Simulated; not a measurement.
# TaHO (singlet): correlated methods under varied settings at distance Ta1–O2 = 1.802 Å

What do other methods and options give for TaHO (singlet) at this geometry, and how long do they take?

Computed with an electronic-structure code, Gaussian basis. Level: the settings change from run to run.

32 further runs of the same task are left out: 10 for a known fault of the program, 3 for a mislabelled method, 14 that didn't finish, 5 set aside as unsound or not needed.

## (1) The system

The geometry derives from a PBE0/def2-TZVP stationary point (not a proven minimum). One bond is set to the value named and the two fragments are kept rigid. No spin-orbit coupling is included. Elements past krypton take def2 core potentials.

3 atoms, charge 0, spin multiplicity 1.

Atoms are counted from 1 here; the program's logs count them from 0.

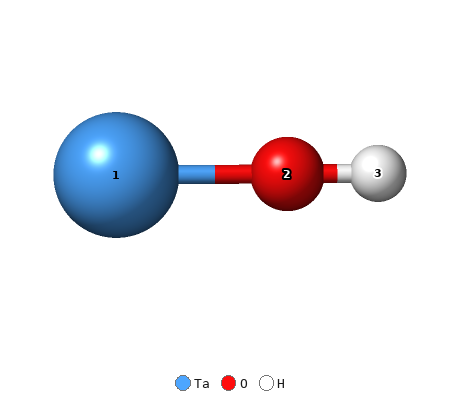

The structure; tantalum blue, oxygen red, hydrogen white; atoms are numbered from 1 in the order of the file.

As a file:

```
Ta    0.0000    0.0000    1.5192
O     0.0000    0.0000   -0.2828
H     0.0000    0.0000   -1.2364
```

## (2) MP2 on RHF/def2-SVP

Input file in.yaml:

```yaml
crystal:
  periodic: [false, false, false]
  atoms:
    - {symbol: Ta, position_ang: [0.000000, 0.000000, 1.519200]}
    - {symbol: O, position_ang: [0.000000, 0.000000, -0.282800]}
    - {symbol: H, position_ang: [0.000000, 0.000000, -1.236400]}
basis:
  gaussian: {orbitals: def2-SVP}
magnetization: {spin_polarized: false}
correlation: {method: mp2, electrons: outside_noble_gas}
```

On the command line:

```
dft run in.yaml --threads 1 --pin off --events-out ev --progress --plain --max-ram 2393MiB
```

Output:

```text
Functional definition: HF
  name "HF"
  cite "Fock, Z. Phys. 61, 126 (1930) doi:10.1007/BF01340294"
  parent pbe
  exchange = exact_x
  correlation = 0
498 factors; integrals over basis functions are off by at most 1.0e-3 eV
mean field evaluation 1: about -3580.3995 eV, gradient 3.4e1 eV
mean field evaluation 2: about -3580.4046 eV, gradient 3.4e1 eV
mean field evaluation 4: about -3582.9887 eV, gradient 2.7e0 eV
mean field evaluation 8: about -3583.0386 eV, gradient 1.9e-1 eV
mean field evaluation 16: about -3572.9820 eV, gradient 1.4e1 eV
mean field evaluation 32: about -3581.0430 eV, gradient 7.7e-4 eV
mean field evaluation 64: about -3583.0388 eV, gradient 7.1e-2 eV
mean field -3583.03886874 eV, -131.6742497551 hartree, gradient 1.5e-6 eV, S^2 0.000000; 4 other end points of the search recorded, 0 dependent functions left out; unrestricted orbitals would lower it
mean field evaluation 96: about -3583.0981 eV, gradient 1.0e1 eV
5 core orbitals not correlated: weight in the atoms' cores, before any rotation towards them, 0.970 or more for the frozen orbitals, at most 0.023 for the correlated occupied ones
reference -3583.03886874 eV, -131.6742497551 hartree; 6, 6 occupied and 40, 40 virtual orbitals, 498 factors
second order -7.61130664 eV of doubles, -0.00000000 eV of singles
Total energy: -3590.65017538 eV, -131.9539601152 hartree
```

Run time: 0.78 s. Hardware: 1 thread of Intel Xeon 6975P-C, shared host.

## (3) HF/def2-SVP

Edit in.yaml of step 2 so:

```diff
@@ -9,2 +9,3 @@
 magnetization: {spin_polarized: false}
-correlation: {method: mp2, electrons: outside_noble_gas}
+hamiltonian: {xc: hf}
+output: {forces: true, orbitals: {seedname: orbitals}}
```

Launched as before.

Output:

```text
Functional definition: HF
  name "HF"
  cite "Fock, Z. Phys. 61, 126 (1930) doi:10.1007/BF01340294"
  parent pbe
  exchange = exact_x
  correlation = 0
498 factors; integrals over basis functions are off by at most 1.0e-3 eV
mean field evaluation 1: about -3580.3995 eV, gradient 3.4e1 eV
mean field evaluation 2: about -3580.4046 eV, gradient 3.4e1 eV
mean field evaluation 4: about -3582.9887 eV, gradient 2.7e0 eV
mean field evaluation 8: about -3583.0386 eV, gradient 1.9e-1 eV
mean field evaluation 16: about -3575.2183 eV, gradient 1.6e1 eV
mean field evaluation 32: about -3578.0404 eV, gradient 2.3e1 eV
mean field evaluation 64: about -3576.3900 eV, gradient 2.8e0 eV
mean field -3583.03886874 eV, -131.6742497551 hartree, gradient 6.5e-5 eV, S^2 0.000000; 2 other end points of the search recorded, 0 dependent functions left out
the calculation of the forces begins
reference -3583.03886874 eV, -131.6742497551 hartree; 11, 11 occupied and 40, 40 virtual orbitals, 498 factors
Total energy: -3583.03886874 eV, -131.6742497551 hartree
Atom 0 at     0.000000     0.000000     1.519200 Å, force     0.000000     0.000000     1.389124 eV/Å
Atom 1 at     0.000000     0.000000    -0.282800 Å, force    -0.000000    -0.000000    -2.208832 eV/Å
Atom 2 at     0.000000     0.000000    -1.236400 Å, force     0.000000    -0.000000     0.819708 eV/Å
Dipole moment:    -0.000000     0.000000    -0.251136 e Å
```

Wall time 0.6 s (1 thread of Intel Xeon 6975P-C, shared host).

## (4) BCCD on RHF/def2-SVP

Edit in.yaml of step 3 so:

```diff
@@ -9,3 +9,4 @@
 magnetization: {spin_polarized: false}
-hamiltonian: {xc: hf}
-output: {forces: true, orbitals: {seedname: orbitals}}
+hamiltonian: {pseudopotentials: {relativity: none}}
+correlation: {method: bccd, electrons: valence}
+output: {forces: true}
```

Same command.

Output:

```text
Functional definition: HF
  name "HF"
  cite "Fock, Z. Phys. 61, 126 (1930) doi:10.1007/BF01340294"
  parent pbe
  exchange = exact_x
  correlation = 0
498 factors; integrals over basis functions are off by at most 1.0e-3 eV
mean field evaluation 1: about -3580.3995 eV, gradient 3.4e1 eV
mean field evaluation 2: about -3580.4046 eV, gradient 3.4e1 eV
mean field evaluation 4: about -3582.9887 eV, gradient 2.7e0 eV
mean field evaluation 8: about -3583.0386 eV, gradient 1.9e-1 eV
mean field evaluation 16: about -3581.5148 eV, gradient 2.8e1 eV
mean field evaluation 32: about -3562.7941 eV, gradient 3.9e1 eV
mean field evaluation 64: about -3581.1853 eV, gradient 1.5e0 eV
mean field evaluation 96: about -3559.3739 eV, gradient 1.3e1 eV
mean field evaluation 128: about -3583.0286 eV, gradient 1.7e0 eV
mean field evaluation 160: about -3580.6909 eV, gradient 4.0e0 eV
mean field evaluation 192: about -3575.9373 eV, gradient 8.2e-1 eV
mean field evaluation 224: about -3581.0424 eV, gradient 1.3e-1 eV
mean field evaluation 256: about -3576.0180 eV, gradient 1.2e1 eV
mean field evaluation 288: about -3574.1343 eV, gradient 3.5e1 eV
mean field evaluation 320: about -3583.0396 eV, gradient 4.2e-1 eV
mean field evaluation 352: about -3583.0389 eV, gradient 8.9e-4 eV
mean field evaluation 384: about -3581.0430 eV, gradient 1.0e-2 eV
mean field -3583.03886874 eV, -131.6742497551 hartree, gradient 1.5e-6 eV, S^2 0.000000; 4 other end points of the search recorded, 0 dependent functions left out; unrestricted orbitals would lower it
mean field evaluation 416: about -3583.3600 eV, gradient 9.7e-1 eV
determinant -3583.03886874 eV, -131.6742497551 hartree, with singles and doubles -3594.41452116 eV, -132.0922972711 hartree
determinant -3581.04304573 eV, -131.6009046126 hartree, with singles and doubles -3592.71845668 eV, -132.0299680509 hartree
determinant -3575.98590867 eV, -131.4150582534 hartree, with singles and doubles -3587.18028456 eV, -131.8264439795 hartree
1 core orbitals not correlated: weight in the atoms' cores, before any rotation towards them, 1.000 or more for the frozen orbitals, at most 0.000 for the correlated occupied ones
reference -3583.03886874 eV, -131.6742497551 hartree; 10, 10 occupied and 40, 40 virtual orbitals, 498 factors
second order -11.11709402 eV of doubles, -0.00000000 eV of singles
cycle   1  -11.32216819 eV  change    5.3e-2 eV  update   1.8e-2
cycle   2  -11.33237402 eV  change   -1.0e-2 eV  update   6.3e-3
cycle   3  -11.33876973 eV  change   -6.4e-3 eV  update   2.6e-3
cycle   4  -11.33565622 eV  change    3.1e-3 eV  update   1.3e-3
cycle   5  -11.33775124 eV  change   -2.1e-3 eV  update   8.7e-4
cycle   6  -11.33831557 eV  change   -5.6e-4 eV  update   4.4e-4
cycle   7  -11.33840737 eV  change   -9.2e-5 eV  update   2.2e-4
cycle   8  -11.33840098 eV  change    6.4e-6 eV  update   1.5e-4
cycle   9  -11.33844267 eV  change   -4.2e-5 eV  update   1.2e-4
cycle  10  -11.33841034 eV  change    3.2e-5 eV  update   8.2e-5
cycle  11  -11.33838943 eV  change    2.1e-5 eV  update   4.1e-5
cycle  12  -11.33840343 eV  change   -1.4e-5 eV  update   1.5e-5
cycle  13  -11.33840319 eV  change    2.4e-7 eV  update   5.3e-6
cycle  14  -11.33840341 eV  change   -2.2e-7 eV  update   2.3e-6
cycle  15  -11.33840506 eV  change   -1.6e-6 eV  update   1.0e-6
cycle  16  -11.33840514 eV  change   -7.7e-8 eV  update   4.4e-7
the calculation of the forces begins
Total energy: -3594.37727387 eV, -132.0909284584 hartree
Atom 0 at     0.000000     0.000000     1.519200 Å, force    -0.000000    -0.000000     0.829536 eV/Å
Atom 1 at     0.000000     0.000000    -0.282800 Å, force    -0.000000     0.000000    -0.624191 eV/Å
Atom 2 at     0.000000     0.000000    -1.236400 Å, force     0.000000    -0.000000    -0.205344 eV/Å
Dipole moment:     0.000000     0.000000    -0.309988 e Å
```

Run time: 4.2 s. Hardware: 1 thread of Intel Xeon 6975P-C, shared host.

From the report: correlation -11.3384 eV; largest double amplitude 0.09.

## (5) All runs side by side

```csv
level,correlated,functions,energy (eV),time
MP2 on RHF/def2-SVP,outside noble gas,51,-3590.6502,0.78 s
HF/def2-SVP,,51,-3583.0389,0.6 s
BCCD on RHF/def2-SVP,valence,51,-3594.3773,4.2 s
```

## (6) Outcome

| quantity | value |
| --- | --- |
| runs | 3 |
| quickest | HF/def2-SVP, 0.6 s |
| slowest | BCCD on RHF/def2-SVP, 4.2 s |

In words: Total energies in different bases, with other cores or another treatment of relativity can't be set against each other. BCCD on RHF/def2-SVP took 7 times as long as HF/def2-SVP; the jobs differ in more than the method.
